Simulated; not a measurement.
## AlAs (F-43m): optical mode 2 T2, doublet against strain, fitted and tested on a withheld row

System: AlAs (F-43m), 1 Al and 1 As in the cell. From the study “AlAs (F-43m) under biaxial strain in the (001) plane”.

Method: DFT LDA, scalar-relativistic, plane waves, PAW; PAW set soft_1. Settings shared by all rows: cutoff 420 eV. With the field response the log warns that the k mesh is coarse for the force constants too, so the frequencies are to be taken as unconverged. These are harmonic frequencies at zero temperature: anharmonic shifts, linewidths and thermal expansion are left out. The PAW files were made for PBE; the program adapts parts of them to the functional of the run, but their partial waves stay those of PBE, an approximation that was not tested in this session. Only the zone centre was solved, so an instability at another wavevector cannot show here.

Without the LO-TO term; optical modes are counted from below at rest and tracked from member to member by their patterns, and modes that stay within 0.3 cm⁻¹ of each other stand once; labels, where given, are those at rest; the edges not held and the atoms are relaxed in each cell.

The table, with one value held back:

| strain (%) | optical mode 2 T2, doublet (cm⁻¹) |
| --- | --- |
| -4 | 369.45 |
| -3 | ? |
| -2 | 364.46 |
| -1 | 361.55 |
| 0 | 358.35 |
| 1 | 354.88 |
| 2 | 351.19 |
| 3 | 347.25 |
| 4 | 343.06 |

What optical mode 2 T2, doublet should the row at strain = -3 % hold? Fit a suitable law to the other rows.

**Law.** A mode that keeps its pattern shifts smoothly with strain, linearly at first; a cubic holds the slope and its change. In symbols, ω = c0 + c1 x + c2 x² + c3 x³, x in %, with optical mode 2 T2, doublet in cm⁻¹.

**Fit.** Least squares on 8 rows gives c0 = 358.348, c1 = -3.3259, c2 = -0.13069 and c3 = 0.0017265.

| strain (%) | computed | fit | computed − fit |
| --- | --- | --- | --- |
| -4 | 369.45 | 369.450 | 0.000 |
| -2 | 364.46 | 364.463 | -0.003 |
| -1 | 361.55 | 361.541 | 0.009 |
| 0 | 358.35 | 358.348 | 0.002 |
| 1 | 354.88 | 354.893 | -0.013 |
| 2 | 351.19 | 351.187 | 0.003 |
| 3 | 347.25 | 347.241 | 0.009 |
| 4 | 343.06 | 343.064 | -0.004 |

At zero strain the mode shifts by -3.33 cm⁻¹, or -0.928 %, for each percent of strain.

**Prediction.** At strain = -3 % the law predicts 367.103 cm⁻¹. The computed value is 367.10 cm⁻¹, within one unit of its last digit of the prediction. The row lies between fitted rows, so this is an interpolation. The miss is of the size of the rounding of the printed values.

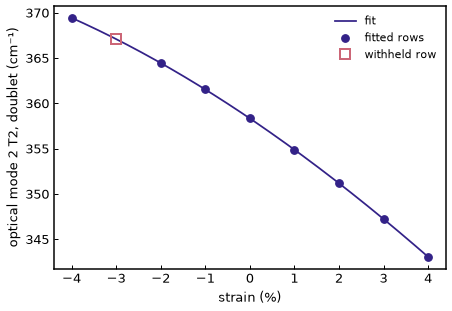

The rows, the fitted law and the withheld row.

Measured cost of this study's runs, whether or not they are used above (LDA, AlAs, 2 atoms, cutoff 420 eV), all on 4 threads of Intel Xeon at 2.50GHz (Skylake/Cascade Lake), shared host:

| run | k-mesh | runs | wall time |
| --- | --- | --- | --- |
| cell relaxation | 8×8×8 | 1 | 5.7 s |
| cell relaxation | 12×12×12 | 9 | 6.4 to 29 s each |
| DFPT phonons | 12×12×12 | 9 | 73 s to 4.2 min each |

[Hosts, paths, dates, database ids (printed as entryN), source tags and the programs' standing remarks are cut or masked in the printed files.]
